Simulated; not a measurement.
# Na2S: candidate structures

Which of 2 starting structures gives the lowest energy for Na2S? Each is relaxed alike.

Program: an electronic-structure code. Level of theory: DFT PBE, scalar-relativistic, plane waves, PAW. These are calculated values, not measurements.

1 further run of the same task is left out (it didn't finish).

**1. The starting structure**

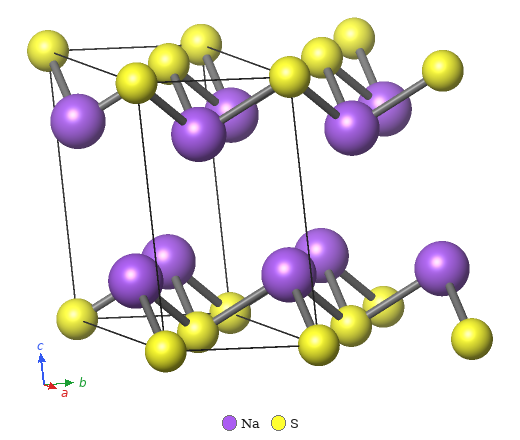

Start, viewed slightly off an axis; sodium purple, sulfur yellow. 1×2×1 cells are drawn. Atoms on the faces are drawn again on the opposite ones. The cell drawn here is the conventional one.

Cell or atoms stand a little off a more symmetric structure (R-3m at a tolerance of 0.3 Å), so results at this geometry aren't those of that ideal crystal.

As a file:

```cif
data_structure
_symmetry_space_group_name_H-M 'C2/m'
_symmetry_Int_Tables_number 12
_cell_length_a 6.5939
_cell_length_b 3.8060
_cell_length_c 6.4950
_cell_angle_alpha 90.000
_cell_angle_beta 109.554
_cell_angle_gamma 90.000
_cell_volume 153.60
loop_
_atom_site_label
_atom_site_type_symbol
_atom_site_symmetry_multiplicity
_atom_site_Wyckoff_symbol
_atom_site_fract_x
_atom_site_fract_y
_atom_site_fract_z
_atom_site_occupancy
Na1 Na 4 i 0.73800 0.00000 0.23100 1
S1 S 2 a 0.00000 0.00000 0.00000 1
```

This is candidate A: anti-NiO2 type (C2/m, No. 12).

**2. Quick check of gap, pressure and forces (candidate A)**

File input.yaml:

```yaml
crystal:
  lattice:
    - [3.2969420962, -1.9030079076, 0.0]
    - [3.2969420962, 1.9030079076, 0.0]
    - [-2.1738692087, 0.0, 6.1203942394]
  atoms:
    - { symbol: Na, position: [0.738, 0.738, 0.231] }
    - { symbol: Na, position: [0.262, 0.262, 0.769] }
    - { symbol: S, position: [0.0, 0.0, 0.0] }
basis:
  ecutwfc: 420
kpoints:
  mp_grid: { grid: [6, 6, 4] }
hamiltonian:
  xc: pbe
scf:
  occupations: { method: gaussian, width: 0.1 }
  lower_state_search: "off"
output:
  forces: true
  stress: true
  eigenvalues: true
```

The run is started by

```
$ dft run input.yaml --threads 1 --pin off --max-ram 2560MiB --backend cpu --events-out ev --progress --plain --runs-dir out
```

Standard output, cut to the lines that bear on the results:

```text
[...]
SCF converged after 7 iterations
Free energy (F): -3876.795922 eV
[...]
E sigma→0 (E₀):  -3876.792062 eV
Entropy (-TS):   -0.007721 eV (-2.574 meV/atom)
Fermi energy:    2.932636 eV
[...]
--- Forces (eV/Å), atoms counted from 1 ---
  atom   1  Na     0.08787131     0.00000000    -0.25522980
  atom   2  Na    -0.08787131    -0.00000000     0.25522980
  atom   3  S      0.00000000     0.00000000     0.00000000
[...]
--- Stress (GPa, compression-positive) ---
        7.688712       0.000000       0.490790
        0.000000       8.616700      -0.000000
        0.490790      -0.000000      -1.696230
  P = ⅓ Tr σ = 4.8697 GPa (48.697 kbar)
--- Band table (eV; the first three rows and the last of 47) ---
  k-point 0: bands = ["-48.5200", "-48.5178", "-20.4970", "-20.4491", "-20.4258", "-20.4244", "-20.4197", "-20.4194", "-8.3597", "0.5375", "2.0783", "2.9712", "2.9906", "8.9590", "9.3538", "12.0704"]
[...]
```

Wall time 2.9 s (1 thread of Arm Neoverse V2, shared host); peak memory 0.33 GiB.

The probe gives pressure 4.9 GPa, largest force 0.27 eV/Å, gap on this mesh none (metal). With stress or forces this large, a rough relaxation on a coarse mesh goes ahead of the careful one.

**3. Rough relaxation on the coarse mesh (candidate A)**

Edit input.yaml of step 2 so:

```diff
@@ -22 +22,6 @@
   eigenvalues: true
+relax:
+  adjacent_minimum: "off"
+  f_tol: 0.04
+  max_steps: 70
+  cell: { stress_tol: 0.4 }
```

The run is started by

```
$ dft run input.yaml --threads 1 --pin off --max-ram 2560MiB --backend cpu --events-out ev --progress --plain --runs-dir out
```

Standard output:

```text
Warning: RAYON_NUM_THREADS=1 ignored (pool sized by the plan → 1); use --threads N
Engine: dft, aarch64-unknown-linux-gnu
Pseudopotentials: kind: paw
Pseudopotential: Na, paw, valence charge 9, recommended cutoff 420 eV (normal), Na.paw
Pseudopotential: S, paw, valence charge 6, recommended cutoff 420 eV (normal), S.paw
Functional definition: PBE
  parameter kappa = 0.804
  parameter beta = 0.06672455060314922
  exchange = pbe_x(kappa = kappa, mu = beta*pi^2/3)
  correlation = pbe_c(beta = beta)
Crystal: 3 atoms, lattice volume = 76.800 Å³
Basis set: ecut = 420 eV, 1491 PW (Γ), exchange–correlation on 54×54×90 points (8 copies of the dense FFT grid, shifted against one another)
Bands: 16, of which v1, the nominal top of the filled ones, is band 12 counted from 1 (11 counted from 0)
Symmetry: 4 space group operations
Space group: C2/m (ITA 12), of the structure as read, at distance tolerance 4.3e-5 Å
k-points: 47 of 144
Non-local potential: Na, projectors of the file, l = 0: 3, l = 1: 2, l = 2: 1
Non-local potential: S, projectors of the file, l = 0: 2, l = 1: 2, l = 2: 2
PAW form: soft (Blöchl's): semilocal exchange-correlation on the pseudo side does not see the compensation charge
PAW one-centre angular grid: Na, 110 points (default); XC on 64 Gauss nodes
PAW one-centre angular grid: S, 110 points (default); XC on 64 Gauss nodes
Initial density: superposition of atomic densities (neutral atoms: chi_scale 0, normalization atom), corrected by the library's trained network
Initial wavefunctions: pseudopotential atomic-orbital guess
Functional: x = pbe(κ = 0.804, μ = 0.2195149727645171), c = pbe(β = 0.06672455060314922)
SCF iter   1: F=—  HF=-3876.797546 eV  |F-HF|=—  |Δ(HF+E_count)|=         —  Δρ=1.74e-3  dr2=2.77e-3  ethr=1.77e-3  ⟨swp⟩=5.2  Hψ=3596  notcnv=0
preconditioner: auto → LDOS  [metal: Δε(μ)=0.051 eV  Ē_g=8.484 eV  σ=0.100 eV  W_gap=0.28  n_scr=16 (ndim 8)  ℏωp=12.0 eV  f_vac=0.224  D(μ)=1.49/eV (n_scr^D=2)  β→1.0]
SCF iter   2: F=—  HF=-3876.795860 eV  |F-HF|=—  |Δ(HF+E_count)|=   1.69e-3  Δρ=5.82e-4  dr2=1.88e-4  ethr=1.16e-5  ⟨swp⟩=3.0  Hψ=1782  notcnv=0
SCF iter   3: F=—  HF=-3876.795899 eV  |F-HF|=—  |Δ(HF+E_count)|=   3.98e-5  Δρ=1.63e-4  dr2=4.08e-5  ethr=7.82e-7  ⟨swp⟩=2.0  Hψ=1216  notcnv=0
SCF iter   4: F=—  HF=-3876.795924 eV  |F-HF|=—  |Δ(HF+E_count)|=   2.47e-5  Δρ=1.28e-4  dr2=1.43e-5  ethr=1.70e-7  ⟨swp⟩=2.0  Hψ=1300  notcnv=0
SCF iter   5: F=—  HF=-3876.795922 eV  |F-HF|=—  |Δ(HF+E_count)|=   1.71e-6  Δρ=4.21e-5  dr2=2.60e-6  ethr=5.94e-8  ⟨swp⟩=2.6  Hψ=1438  notcnv=0
SCF iter   6: F=—  HF=-3876.795922 eV  |F-HF|=—  |Δ(HF+E_count)|=   2.08e-7  Δρ=2.01e-5  dr2=2.27e-7  ethr=1.08e-8  ⟨swp⟩=2.2  Hψ=1012  notcnv=0
SCF iter   7: F=-3876.795922 eV  HF=-3876.795922 eV  |F-HF|=6.17e-9  |Δ(HF+E_count)|=   5.82e-8  Δρ=2.99e-6  dr2=3.39e-9  ethr=4.17e-10  ⟨swp⟩=4.1  Hψ=2611  notcnv=0
SCF 1 converged in 7 iterations: F = -3876.795922 eV  dr2 = 3.39e-9
relax step   1: F+E_penalty+E_count = -3876.79592214 eV  Δ(F+E_penalty+E_count) = +0.000e0 eV  max|allowed force component| = 2.552e-1 eV/Å  Δτ_max = 0.0000 Å  P = +4.870 GPa  Ω = 76.800 Å³  (7 SCF iters, dr2 threshold 1.00e-7 eV, accepted)
Crystal: 3 atoms, lattice volume = 83.186 Å³
Basis set: ecut = 420 eV, 1651 PW (Γ), exchange–correlation on 54×54×90 points (8 copies of the dense FFT grid, shifted against one another)
Initial density: handed on by an earlier stage of this run
Initial wavefunctions: those handed on with the density
iter 1 solved again at ethr=4.27e-4 eV; its pass at ethr=3.10e-3 eV (dr2=1.03e-1 eV) is discarded
SCF iter   1: F=—  HF=-3877.233514 eV  |F-HF|=—  |Δ(HF+E_count)|=         —  Δρ=7.73e-3  dr2=1.04e-1  ethr=4.27e-4  ⟨swp⟩=1.0  Hψ=4623  notcnv=0
preconditioner: auto → none  [insulator: Δε(μ)=0.217 eV  Ē_g=8.686 eV  σ=0.100 eV  W_gap=0.83  n_scr=16 (ndim 8)  ℏωp=11.5 eV  f_vac=0.277  D(μ)=0.11/eV (n_scr^D=0)  ε∞_Penn≈2.8]
SCF iter   2: F=—  HF=-3877.207149 eV  |F-HF|=—  |Δ(HF+E_count)|=   2.64e-2  Δρ=4.36e-3  dr2=2.51e-2  ethr=4.27e-4  ⟨swp⟩=2.1  Hψ=1155  notcnv=0
SCF iter   3: F=—  HF=-3877.201124 eV  |F-HF|=—  |Δ(HF+E_count)|=   6.03e-3  Δρ=1.73e-3  dr2=1.45e-3  ethr=1.04e-4  ⟨swp⟩=2.0  Hψ=994  notcnv=0
SCF iter   4: F=—  HF=-3877.200874 eV  |F-HF|=—  |Δ(HF+E_count)|=   2.49e-4  Δρ=3.28e-4  dr2=4.86e-5  ethr=6.03e-6  ⟨swp⟩=2.3  Hψ=1151  notcnv=0
SCF iter   5: F=—  HF=-3877.200931 eV  |F-HF|=—  |Δ(HF+E_count)|=   5.66e-5  Δρ=3.88e-5  dr2=1.83e-6  ethr=2.02e-7  ⟨swp⟩=2.7  Hψ=1171  notcnv=0
SCF iter   6: F=-3877.200932 eV  HF=-3877.200932 eV  |F-HF|=1.75e-8  |Δ(HF+E_count)|=   4.96e-7  Δρ=8.26e-6  dr2=3.40e-8  ethr=1.25e-9  ⟨swp⟩=5.6  Hψ=3543  notcnv=0
SCF 2 converged in 6 iterations: F = -3877.200932 eV  dr2 = 3.40e-8
relax step   2: F+E_penalty+E_count = -3877.20093153 eV  Δ(F+E_penalty+E_count) = -4.050e-1 eV  max|allowed force component| = 3.095e-1 eV/Å  Δτ_max = 0.0965 Å  P = +3.059 GPa  Ω = 83.186 Å³  energy of the carried Pulay correction = -1.783e-4 eV  (6 SCF iters, dr2 threshold 3.00e-7 eV, accepted)
Crystal: 3 atoms, lattice volume = 88.488 Å³
Basis set: ecut = 420 eV, 1733 PW (Γ), exchange–correlation on 54×54×90 points (8 copies of the dense FFT grid, shifted against one another)
iter 1 solved again at ethr=1.93e-4 eV; its pass at ethr=3.10e-3 eV (dr2=4.63e-2 eV) is discarded
SCF iter   1: F=—  HF=-3877.526897 eV  |F-HF|=—  |Δ(HF+E_count)|=         —  Δρ=7.99e-3  dr2=4.64e-2  ethr=1.93e-4  ⟨swp⟩=1.0  Hψ=5226  notcnv=0
preconditioner: auto → none  [insulator: Δε(μ)=1.084 eV  Ē_g=8.765 eV  σ=0.100 eV  W_gap=1.00  n_scr=16 (ndim 8)  ℏωp=11.2 eV  f_vac=0.312  D(μ)=0.00/eV (n_scr^D=0)  ε∞_Penn≈2.6]
SCF iter   2: F=—  HF=-3877.512067 eV  |F-HF|=—  |Δ(HF+E_count)|=   1.48e-2  Δρ=3.52e-3  dr2=8.03e-3  ethr=1.93e-4  ⟨swp⟩=2.7  Hψ=1320  notcnv=0
SCF iter   3: F=—  HF=-3877.510671 eV  |F-HF|=—  |Δ(HF+E_count)|=   1.40e-3  Δρ=1.42e-3  dr2=1.25e-3  ethr=3.35e-5  ⟨swp⟩=2.0  Hψ=934  notcnv=0
SCF iter   4: F=—  HF=-3877.510645 eV  |F-HF|=—  |Δ(HF+E_count)|=   2.59e-5  Δρ=1.94e-4  dr2=4.91e-5  ethr=5.23e-6  ⟨swp⟩=2.8  Hψ=1246  notcnv=0
SCF iter   5: F=—  HF=-3877.510708 eV  |F-HF|=—  |Δ(HF+E_count)|=   6.33e-5  Δρ=3.61e-5  dr2=7.89e-7  ethr=2.04e-7  ⟨swp⟩=3.0  Hψ=1224  notcnv=0
SCF iter   6: F=-3877.510709 eV  HF=-3877.510709 eV  |F-HF|=1.24e-7  |Δ(HF+E_count)|=   5.70e-7  Δρ=6.87e-6  dr2=4.47e-8  ethr=1.25e-9  ⟨swp⟩=6.0  Hψ=3765  notcnv=0
SCF 3 converged in 6 iterations: F = -3877.510709 eV  dr2 = 4.47e-8
relax step   3: F+E_penalty+E_count = -3877.51070905 eV  Δ(F+E_penalty+E_count) = -3.098e-1 eV  max|allowed force component| = 9.076e-2 eV/Å  Δτ_max = 0.1264 Å  P = +1.877 GPa  Ω = 88.488 Å³  energy of the carried Pulay correction = -3.160e-4 eV  (6 SCF iters, dr2 threshold 3.00e-7 eV, accepted)
[... from here on, the SCF cycles and remarks between the steps are left out ...]
relax step   4: F+E_penalty+E_count = -3877.64327965 eV  Δ(F+E_penalty+E_count) = -1.326e-1 eV  max|allowed force component| = 8.103e-2 eV/Å  Δτ_max = 0.0338 Å  P = -0.061 GPa  Ω = 92.684 Å³  energy of the carried Pulay correction = -4.188e-4 eV  (6 SCF iters, dr2 threshold 3.00e-7 eV, accepted)
relax step   5: F+E_penalty+E_count = -3877.69367411 eV  Δ(F+E_penalty+E_count) = -5.039e-2 eV  max|allowed force component| = 3.854e-2 eV/Å  Δτ_max = 0.0128 Å  P = -0.561 GPa  Ω = 90.971 Å³  energy of the carried Pulay correction = -3.774e-4 eV  (5 SCF iters, dr2 threshold 3.00e-7 eV, accepted)
relax step   6: F+E_penalty+E_count = -3877.74747567 eV  Δ(F+E_penalty+E_count) = -5.380e-2 eV  max|allowed force component| = 1.031e-1 eV/Å  Δτ_max = 0.0424 Å  P = -0.766 GPa  Ω = 86.952 Å³  energy of the carried Pulay correction = -2.770e-4 eV  (6 SCF iters, dr2 threshold 3.00e-7 eV, accepted)
relax step   7: F+E_penalty+E_count = -3877.82103686 eV  Δ(F+E_penalty+E_count) = -7.356e-2 eV  max|allowed force component| = 1.632e-1 eV/Å  Δτ_max = 0.0578 Å  P = -0.904 GPa  Ω = 82.547 Å³  energy of the carried Pulay correction = -1.611e-4 eV  (6 SCF iters, dr2 threshold 3.00e-7 eV, accepted)
relax step   8: F+E_penalty+E_count = -3877.91482599 eV  Δ(F+E_penalty+E_count) = -9.379e-2 eV  max|allowed force component| = 2.198e-1 eV/Å  Δτ_max = 0.0669 Å  P = -0.904 GPa  Ω = 77.969 Å³  energy of the carried Pulay correction = -3.375e-5 eV  (6 SCF iters, dr2 threshold 3.00e-7 eV, accepted)
relax step   9: F+E_penalty+E_count = -3878.01811069 eV  Δ(F+E_penalty+E_count) = -1.033e-1 eV  max|allowed force component| = 2.417e-1 eV/Å  Δτ_max = 0.0758 Å  P = -0.674 GPa  Ω = 73.425 Å³  energy of the carried Pulay correction = +1.004e-4 eV  (6 SCF iters, dr2 threshold 3.00e-7 eV, accepted)
relax step  10: F+E_penalty+E_count = -3878.09095527 eV  Δ(F+E_penalty+E_count) = -7.284e-2 eV  max|allowed force component| = 1.364e-1 eV/Å  Δτ_max = 0.0941 Å  P = +0.278 GPa  Ω = 68.741 Å³  energy of the carried Pulay correction = +2.474e-4 eV  (6 SCF iters, dr2 threshold 3.00e-7 eV, accepted)
relax step  11: F+E_penalty+E_count = -3878.09780730 eV  Δ(F+E_penalty+E_count) = -6.852e-3 eV  max|allowed force component| = 1.263e-2 eV/Å  Δτ_max = 0.0633 Å  P = -0.006 GPa  Ω = 68.987 Å³  energy of the carried Pulay correction = +2.394e-4 eV  (5 SCF iters, dr2 threshold 3.00e-7 eV, accepted)
relax step  12: F+E_penalty+E_count = -3878.13310698 eV  Δ(F+E_penalty+E_count) = -3.530e-2 eV  max|allowed force component| = 1.304e-2 eV/Å  Δτ_max = 0.0000 Å  P = +0.806 GPa  Ω = 68.987 Å³  stress off target by 1.18e0 GPa  SCF on the basis re-selected at this cell (its energy is not comparable with the rows above)  (7 SCF iters)
relax step  13: F+E_penalty+E_count = -3878.14173402 eV  Δ(F+E_penalty+E_count) = -8.627e-3 eV  max|allowed force component| = 1.282e-3 eV/Å  Δτ_max = 0.0105 Å  P = +0.185 GPa  Ω = 70.386 Å³  energy of the carried Pulay correction = -2.906e-5 eV  (5 SCF iters, dr2 threshold 3.00e-7 eV, accepted)
iter 1 solved again at ethr=3.07e-6 eV; its pass at ethr=3.10e-3 eV (dr2=7.38e-4 eV) is discarded
SCF iter   1: F=—  HF=-3878.138760 eV  |F-HF|=—  |Δ(HF+E_count)|=         —  Δρ=2.97e-4  dr2=3.31e-6  ethr=3.07e-6  ⟨swp⟩=2.1  Hψ=5242  notcnv=0
eigensolver tolerance schedule: the retry pair's looser diagonalisation over-reported the residual by 221.65 of it (diagonalisation noise at 0.28 of the residual, at the tolerance the schedule requests for it); recorded, not acted on — ethr = c·dr2/N_el stays at c = 1.0e-1
preconditioner: auto → none  [insulator: Δε(μ)=2.468 eV  Ē_g=9.548 eV  σ=0.100 eV  W_gap=1.00  n_scr=14 (ndim 8)  ℏωp=12.5 eV  f_vac=0.117  D(μ)=0.00/eV (n_scr^D=0)  ε∞_Penn≈2.7]
SCF iter   2: F=—  HF=-3878.140998 eV  |F-HF|=—  |Δ(HF+E_count)|=   2.24e-3  Δρ=1.51e-4  dr2=1.96e-6  ethr=1.38e-8  ⟨swp⟩=2.0  Hψ=1232  notcnv=0
SCF iter   3: F=—  HF=-3878.141344 eV  |F-HF|=—  |Δ(HF+E_count)|=   3.46e-4  Δρ=1.10e-4  dr2=4.25e-7  ethr=8.16e-9  ⟨swp⟩=2.0  Hψ=933  notcnv=0
SCF iter   4: F=—  HF=-3878.141746 eV  |F-HF|=—  |Δ(HF+E_count)|=   4.02e-4  Δρ=1.52e-5  dr2=1.36e-8  ethr=1.77e-9  ⟨swp⟩=2.2  Hψ=1193  notcnv=0
SCF iter   5: F=-3878.141753 eV  HF=-3878.141753 eV  |F-HF|=1.15e-9  |Δ(HF+E_count)|=   7.47e-6  Δρ=1.52e-6  dr2=1.10e-9  ethr=8.00e-12  ⟨swp⟩=3.0  Hψ=3276  notcnv=0
SCF 14 converged in 5 iterations: F = -3878.141753 eV  dr2 = 1.10e-9
relax step  14: F+E_penalty+E_count = -3878.14175313 eV  Δ(F+E_penalty+E_count) = -1.911e-5 eV  max|allowed force component| = 1.319e-3 eV/Å  Δτ_max = 0.0000 Å  P = +0.184 GPa  Ω = 70.386 Å³  stress off target by 2.66e-1 GPa  SCF on the basis re-selected at this cell (its energy is not comparable with the rows above)  (5 SCF iters)
basis re-selected at this cell: Δ(F+E_penalty+E_count) = -1.911e-5 eV, ΔP = -0.001 GPa vs the last step (what re-selecting the basis moved, of the pressure what is left beyond the Pulay correction that the steps carried, after the strain that the cell walked since its last selection, with what the two solves' SCF thresholds leave and, on support functions, any second-order correction that the steps lacked; it is no measure of the basis error at this ecutwfc). This SCF's stress stands 2.66e-1 GPa from its target on what of the cell is left free (relax.cell.stress_tol is 4.00e-1 GPa) and its largest allowed force component is 1.32e-3 eV/Å (relax.f_tol is 4.00e-2 eV/Å): within both
SCF converged after 5 iterations
Free energy (F): -3878.141753 eV
Harris-Foulkes:  -3878.141753 eV  (|F-HF|=1.15e-9)
Internal energy: -3878.141753 eV  (E = F + TS)
E sigma→0 (E₀):  -3878.141753 eV
Fermi energy:    3.236630 eV
--- Per-component energies (eV) ---
  E_band       = -443.867843
  E_kinetic    = 349.491851
  E_local      = -2825.513045  (includes V_loc(G=0)·N_el)
  E_nonlocal   = 258.680264
  E_hartree    = 1023.599705
  E_xc         = -176.421682
  E_vxc        = -189.362166  (∫ρ·V_xc dr)
  E_paw        = -1126.527166  (= ΣΔE_a)
  E_vpaw       = -84.365852  (= ΣTr[D̂ρ^β])
  E_aug_tail   = -0.000051  (compensation charges beyond the density's cutoff)
  E_ewald      = -1381.451628
  E_smearing   = -0.000000  (= −TS)
  E_closure    = -0.000000  (closes the sum)
  Σ components = -3878.141753   (vs F -3878.141753, Δ=0.00e0)
--- Forces (eV/Å), atoms counted from 1 ---
  atom   1  Na    -0.00004815     0.00000000    -0.00131861
  atom   2  Na     0.00004815     0.00000000     0.00131861
  atom   3  S     -0.00000000     0.00000000     0.00000000
  max |Σ_I F_I| component: 2.17e-19 eV/Å
--- Stress (GPa, compression-positive) ---
        0.265635       0.000000      -0.000921
        0.000000       0.264439       0.000000
       -0.000921       0.000000       0.021906
  P = ⅓ Tr σ = 0.1840 GPa (1.840 kbar)
--- Band table (eV; the first three rows and the last of 47) ---
  k-point 0: bands = ["-48.3171", "-48.3057", "-20.2620", "-20.2612", "-20.2610", "-20.2090", "-20.2090", "-20.2087", "-8.1313", "1.9861", "2.0047", "2.0050", "4.4656", "9.6458", "9.7255", "9.7284"]
  k-point 1: bands = ["-48.3154", "-48.3073", "-20.2567", "-20.2540", "-20.2539", "-20.2198", "-20.2170", "-20.2170", "-8.0168", "0.9961", "1.9393", "1.9393", "5.8153", "8.9827", "9.6497", "9.6502"]
  k-point 2: bands = ["-48.3114", "-48.3112", "-20.2436", "-20.2388", "-20.2372", "-20.2370", "-20.2347", "-20.2347", "-7.8968", "0.3617", "1.8773", "1.8777", "6.7718", "8.4124", "9.1540", "9.1541"]
  k-point 46: bands = ["-48.3114", "-48.3113", "-20.2436", "-20.2387", "-20.2371", "-20.2361", "-20.2357", "-20.2352", "-7.8916", "0.3711", "1.8589", "1.8679", "6.7578", "8.4279", "9.0905", "9.1347"]
--- Relaxed structure (12 steps of the walk, 12 accepted, 2 SCFs on fresh bases) ---
  F+E_penalty+E_count = -3878.14175313 eV   max|allowed force component| = 1.319e-3 eV/Å   (the final SCF, on the basis selected at the relaxed cell)
  cell:  # Å, volume = 70.3858 Å³
    - [4.0040624489624, -2.31154915600281, -0.01103179585122318]
    - [4.0040624489624, 2.31154915600281, -0.01103179585122311]
    - [-2.66059480310546, 1.1066535897839572e-16, 3.8096717738475467]
  atoms:
    - { symbol: Na, position: [0.7503866584571907, 0.7503866584571907, 0.2510747389745922] }
    - { symbol: Na, position: [0.24961334154280915, 0.24961334154280918, 0.7489252610254074] }
    - { symbol: S, position: [-1.903597386798106e-19, -1.9035973867981117e-19, -3.779110534654853e-19] }
```

Wall time 45 s (1 thread of Arm Neoverse V2, shared host); peak memory 0.35 GiB.

The steps of the relaxation:

| step | energy from step 1 (eV/cell) | largest force component (eV/Å) | pressure (GPa) | volume (Å³) |
| --- | --- | --- | --- | --- |
| 1 | 0.0000 | 0.2552 | 4.87 | 76.80 |
| 2 | -0.4050 | 0.3095 | 3.06 | 83.19 |
| 3 | -0.7148 | 0.0908 | 1.88 | 88.49 |
| 4 | -0.8474 | 0.0810 | -0.06 | 92.68 |
| 5 | -0.8978 | 0.0385 | -0.56 | 90.97 |
| 6 | -0.9516 | 0.1031 | -0.77 | 86.95 |
| 7 | -1.0251 | 0.1632 | -0.90 | 82.55 |
| 8 | -1.1189 | 0.2198 | -0.90 | 77.97 |
| 9 | -1.2222 | 0.2417 | -0.67 | 73.42 |
| 10 | -1.2950 | 0.1364 | 0.28 | 68.74 |
| 11 | -1.3019 | 0.0126 | -0.01 | 68.99 |
| 12 | -1.3372 | 0.0130 | 0.81 | 68.99 |
| 13 | -1.3458 | 0.0013 | 0.18 | 70.39 |
| 14 | -1.3458 | 0.0013 | 0.18 | 70.39 |

Step 1 is the start. Steps 12, 14 each repeat the geometry before them on a plane-wave basis chosen anew, so the energy can jump there without any move.

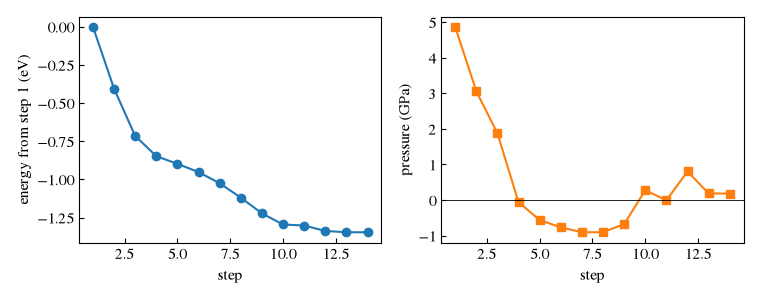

Energy and pressure along the relaxation.

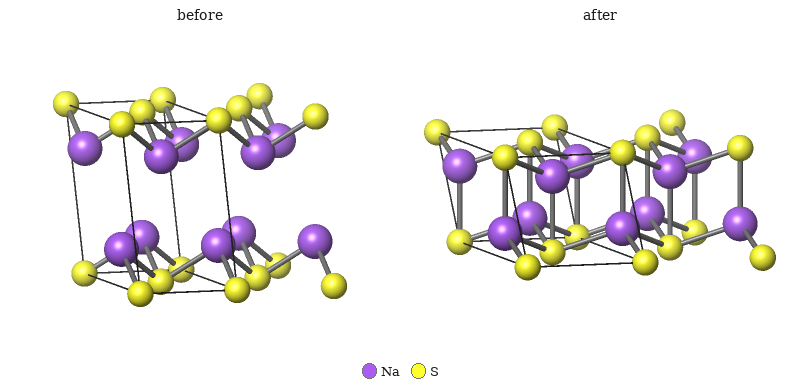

Before and after, at one scale.

Lengths and angles in the start's conventional setting:

|  | before | after | change |
| --- | --- | --- | --- |
| a (Å) | 6.594 | 8.008 | +21.4 % |
| b (Å) | 3.806 | 4.623 | +21.5 % |
| c (Å) | 6.495 | 4.647 | -28.5 % |
| β (°) | 109.55 | 125.09 | +14.2 % |
| volume (Å³/atom) | 25.60 | 23.46 | -8.4 % |
| shortest distance (Å) | 2.600 | 2.835 | +9.0 % |
| space group (0.01 Å) | C2/m | R-3m | changed |

Forces and stress were held to the start's 4 operations: a distortion of lower symmetry was not tested.

[end of part 1 of 3]
